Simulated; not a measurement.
# AlBe− (singlet): from Hartree-Fock to the top rungs, aug-cc-pVDZ, part 2 of 2

Gaussian basis; aug-cc-pVDZ, core rule «outside noble gas», up to 6 orbitals frozen.

**8. CCSDT(Q) on UHF**

in.yaml reads:

```yaml
crystal:
  periodic: [false, false, false]
  atoms:
    - {symbol: Al, position_ang: [0.000000, 0.000000, 0.000000]}
    - {symbol: Be, position_ang: [0.000000, 0.000000, 2.412500]}
basis:
  gaussian: {orbitals: aug-cc-pVDZ}
total_charge: -1
magnetization: {spin_polarized: true, initial_magnetization: 0}
correlation: {method: ccsdt_q, electrons: outside_noble_gas}
```

Run with:

```console
> dft run in.yaml --threads 1 --pin off --events-out ev --progress --plain --max-ram 2393MiB
```

The program printed, cut to the lines that bear on the results:

```text
Functional definition: HF
  name "HF"
  cite "Fock, Z. Phys. 61, 126 (1930) doi:10.1007/BF01340294"
  parent pbe
[...]
833 factors; integrals over basis functions are off by at most 1.3e-7 eV
[...]
mean field -6978.99222894 eV, -256.4732338827 hartree, gradient 3.9e-6 eV, S^2 1.532611; 39 other end points of the search recorded, 0 dependent functions left out
determinant -6978.99222894 eV, -256.4732338827 hartree, with singles and doubles -6981.72459903 eV, -256.5736466316 hartree
determinant -6978.88489509 eV, -256.4692894365 hartree, with singles and doubles -6981.74344498 eV, -256.5743392075 hartree
determinant -6978.85500611 eV, -256.4681910368 hartree, with singles and doubles -6981.71721535 eV, -256.5733752862 hartree
determinant -6978.82261310 eV, -256.4670006156 hartree, with singles and doubles -6981.68200139 eV, -256.5720811971 hartree
[...]
determinant -6977.92899136 eV, -256.4341606223 hartree, with singles and doubles -6981.51576795 eV, -256.5659722308 hartree
determinant -6977.88036928 eV, -256.4323737939 hartree, with singles and doubles -6981.52360967 eV, -256.5662604087 hartree
6 core orbitals not correlated: weight in the atoms' cores, before any rotation towards them, 1.000 or more for the frozen orbitals, at most 0.000 for the correlated occupied ones
reference -6978.52692311 eV, -256.4561342087 hartree; 3, 3 occupied and 41, 41 virtual orbitals, 833 factors
second order -2.54397338 eV of doubles, -0.00000000 eV of singles
cycle   1  -2.99819691 eV  change   -4.5e-1 eV  update   1.2e-1
[...]
cycle  30  -3.69796691 eV  change    2.8e-7 eV  update   4.2e-7
perturbative correction -0.07394728 eV, -0.0027175124 hartree
WARN: the results are in doubt because among natural orbitals full CI differs from the method by +0.544 eV
Total energy: -6982.29883730 eV, -256.5947494985 hartree
In doubt: among natural orbitals full CI differs from the method by +0.544 eV
```

Wall time 51 s (1 thread of Arm Neoverse V2, shared host); peak memory 0.29 GiB.

From the report: ⟨S²⟩ of the determinant 1.029 (pure singlet: 0.00); correlation -3.7719 eV; T1 0.031; largest double amplitude 0.31. The determinant of CCSDT(Q) (⟨S²⟩ 1.03) is far from a pure spin state, so its energy mixes those of several spin states; high orders of coupled cluster remove much of that, low ones don't. The program marks this result as in doubt; its last lines say why.

**9. CASSCF and MRCISD+Q, 6 electrons in 8 orbitals**

in.yaml reads:

```yaml
crystal:
  periodic: [false, false, false]
  atoms:
    - {symbol: Al, position_ang: [0.000000, 0.000000, 0.000000]}
    - {symbol: Be, position_ang: [0.000000, 0.000000, 2.412500]}
basis:
  gaussian: {orbitals: aug-cc-pVDZ}
total_charge: -1
correlation: {method: fic_mrcisd_q, electrons: outside_noble_gas, active_space: {window: {electrons: 6, orbitals: 8}, shells: [{species: Al, l: s, shell: 3}, {species: Al, l: p, shell: 3}, {species: Be, l: s, shell: 2}, {species: Be, l: p, shell: 2}]}}
```

The command is unchanged.

The program printed, cut to the lines that bear on the results:

```text
Functional definition: HF
  name "HF"
  cite "Fock, Z. Phys. 61, 126 (1930) doi:10.1007/BF01340294"
  parent pbe
[...]
833 factors; integrals over basis functions are off by at most 1.3e-7 eV
[...]
mean field -6977.93886830 eV, -256.4345235930 hartree, gradient 3.1e-6 eV, S^2 0.000000; 16 other end points of the search recorded, 0 dependent functions left out; unrestricted orbitals would lower it
reference -6977.93886830 eV, -256.4345235930 hartree; 9, 9 occupied and 41, 41 virtual orbitals, 833 factors
state -6980.05985606 eV, -256.5124684558 hartree
contracted CI cycle   1: correlation 0.00000000 eV, 0.0000000000 hartree, residual 6.43e0 eV
contracted CI cycle   2: correlation -1.55746923 eV, -0.0572359386 hartree, residual 1.78e0 eV
contracted CI cycle   3: correlation -1.66625379 eV, -0.0612336973 hartree, residual 4.79e-1 eV
contracted CI cycle   4: correlation -1.67478480 eV, -0.0615472061 hartree, residual 1.66e-1 eV
contracted CI cycle   5: correlation -1.67584931 eV, -0.0615863261 hartree, residual 6.90e-2 eV
contracted CI cycle   6: correlation -1.67602339 eV, -0.0615927234 hartree, residual 2.76e-2 eV
contracted CI cycle   7: correlation -1.67605296 eV, -0.0615938101 hartree, residual 1.05e-2 eV
contracted CI cycle   8: correlation -1.67605765 eV, -0.0615939825 hartree, residual 4.12e-3 eV
contracted CI cycle   9: correlation -1.67605836 eV, -0.0615940086 hartree, residual 1.57e-3 eV
contracted CI cycle  10: correlation -1.67605846 eV, -0.0615940123 hartree, residual 5.86e-4 eV
state -6980.05985606 eV, -256.5124684558 hartree; corrected -6981.87680797 eV, -256.5792402068 hartree
Total energy: -6981.87680797 eV, -256.5792402068 hartree
Checks for a lower state left out: starts, orbital_swaps
```

It took 6.5 s on 1 thread of Arm Neoverse V2, shared host.

From the report: 792 determinants; active occupations 1.94, 1.89, 1.79, 0.16, 0.12, 0.06, 0.04, 0.02.

**10. CASSCF and NEVPT2, 6 electrons in 8 orbitals**

in.yaml reads:

```yaml
crystal:
  periodic: [false, false, false]
  atoms:
    - {symbol: Al, position_ang: [0.000000, 0.000000, 0.000000]}
    - {symbol: Be, position_ang: [0.000000, 0.000000, 2.412500]}
basis:
  gaussian: {orbitals: aug-cc-pVDZ}
total_charge: -1
correlation: {method: sc_nevpt2, electrons: outside_noble_gas, active_space: {window: {electrons: 6, orbitals: 8}, shells: [{species: Al, l: s, shell: 3}, {species: Al, l: p, shell: 3}, {species: Be, l: s, shell: 2}, {species: Be, l: p, shell: 2}]}}
```

The command is unchanged.

The program printed, cut to the lines that bear on the results:

```text
Functional definition: HF
  name "HF"
  cite "Fock, Z. Phys. 61, 126 (1930) doi:10.1007/BF01340294"
  parent pbe
[...]
833 factors; integrals over basis functions are off by at most 1.3e-7 eV
[...]
mean field -6977.93886830 eV, -256.4345235930 hartree, gradient 3.1e-6 eV, S^2 0.000000; 16 other end points of the search recorded, 0 dependent functions left out; unrestricted orbitals would lower it
reference -6977.93886830 eV, -256.4345235930 hartree; 9, 9 occupied and 41, 41 virtual orbitals, 833 factors
state -6980.05985606 eV, -256.5124684558 hartree
state -6980.05985606 eV, -256.5124684558 hartree; corrected -6981.32674926 eV, -256.5590259222 hartree
Total energy: -6981.32674926 eV, -256.5590259222 hartree
Checks for a lower state left out: starts, orbital_swaps
```

Run time: 5.5 s. Hardware: 1 thread of Arm Neoverse V2, shared host.

From the report: 792 determinants; active occupations 1.94, 1.89, 1.79, 0.16, 0.12, 0.06, 0.04, 0.02.

**11. How many determinants matter**

Natural occupations of the CASSCF valence state about the gap (report; correlated orbitals 1 to 8): 1.937, 1.885, 1.787, 0.158, 0.120, 0.056, 0.036, 0.021. The count of effectively unpaired electrons, Σ n²(2 − n)², is 0.36; a single determinant of this spin has 0.

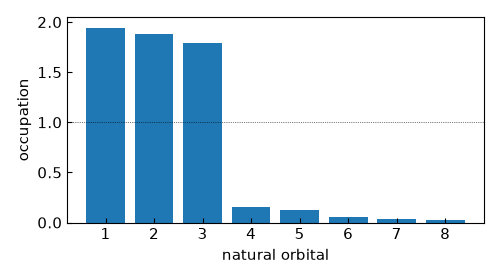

Natural occupations of the CASSCF valence state.

**12. Misses and costs**

No level here is safe as a reference; RCCSDT(Q) serves as a yardstick only. Rows without a time are mean-field rows or come out of runs for another level: lower rungs of the coupled-cluster runs, CASSCF and MRCISD of the multireference runs, or the Hartree-Fock search.

Differences are taken before rounding.

| method | energy from the lowest RHF (meV) | from RCCSDT(Q) (meV) | time |
| --- | --- | --- | --- |
| RHF | 0.0 | +3978.1 |  |
| RMP2 | -2801.9 | +1176.2 |  |
| UMP2 | -3132.0 | +846.1 |  |
| CISD | -3197.6 | +780.5 | 1.6 s |
| RCCSD | -3584.7 | +393.4 |  |
| UCCSD | -3881.4 | +96.7 |  |
| RCCSD(T) | -3857.9 | +120.2 | 4.4 s |
| UCCSD(T) | -4149.9 | -171.8 | 23 s |
| BCCD(T) | -3856.6 | +121.5 | 5.5 s |
| RCCSDT | -3919.6 | +58.6 |  |
| UCCSDT | -4286.0 | -307.9 |  |
| RCCSDT(Q) | -3978.1 | 0 | 11 s |
| UCCSDT(Q) | -4360.0 | -381.9 | 51 s |
| CASSCF valence | -2121.0 | +1857.1 |  |
| NEVPT2 valence | -3387.9 | +590.2 | 5.5 s |
| MRCISD valence | -3797.1 | +181.1 |  |
| MRCISD+Q valence | -3938.0 | +40.2 | 6.5 s |

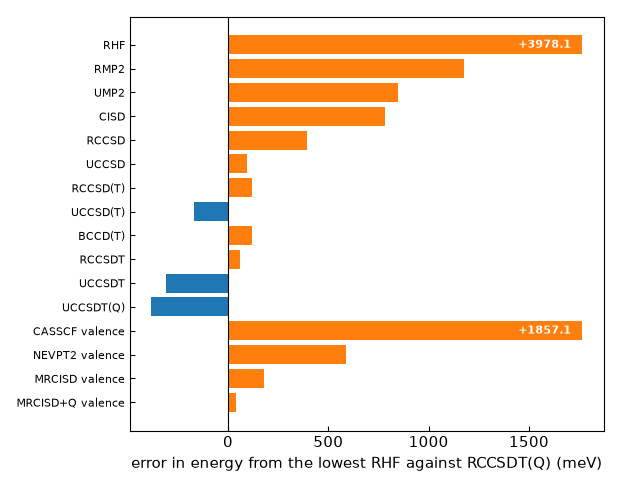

Deviations from RCCSDT(Q), method by method. Bars with a number in them are cut short.

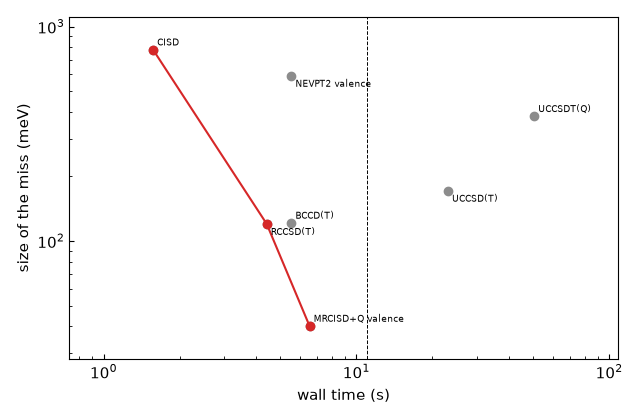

Accuracy for the time spent; red marks the levels that beat every quicker one drawn (of those quicker than the yardstick), and the dashed line is the time of RCCSDT(Q). Times are from a shared host.

Left out of the table: UHF (another determinant or state than the rows shown).

The RHF row is the lowest such solution found; the determinant under the restricted MP2 and coupled-cluster rows lies 0.06 eV higher.

The program flags UCCSD(T), UCCSDT(Q) as in doubt (see the logs), so read those rows with care; the flags are large difference.

**13. Summary of results**

This closing draws on all 2 parts.

```
                       quantity        value
  RCCSDT(Q) from the RHF energy   -3.9781 eV
            RMP2 from RCCSDT(Q)  +1176.2 meV
            UMP2 from RCCSDT(Q)   +846.1 meV
           RCCSD from RCCSDT(Q)   +393.4 meV
        RCCSD(T) from RCCSDT(Q)   +120.2 meV
        UCCSD(T) from RCCSDT(Q)   -171.8 meV
       UCCSDT(Q) from RCCSDT(Q)   -381.9 meV
  NEVPT2 valence from RCCSDT(Q)   +590.2 meV
MRCISD+Q valence from RCCSDT(Q)    +40.2 meV
                  T1 diagnostic        0.037
 effectively unpaired electrons         0.36
```

In words: RCCSD(T) misses by +120.2 meV, 3.0 % of the correlation energy. CCSD(T) misses by +120.2 meV on the restricted determinant and by -171.8 meV on the unrestricted one; the two need not hold the same state or core. The occupations show static correlation (0.36 effectively unpaired electrons where one determinant has 0). Coupled cluster took another determinant than the lowest Hartree-Fock one. Warnings: restricted reference is unstable; spin contamination; coupled cluster took another determinant than the lowest; large T1 diagnostic.

The restricted and unrestricted ladders end 0.38 eV apart at CCSDT(Q), which points to two states or an unsound top rung; rows of one don't measure the error of the other.
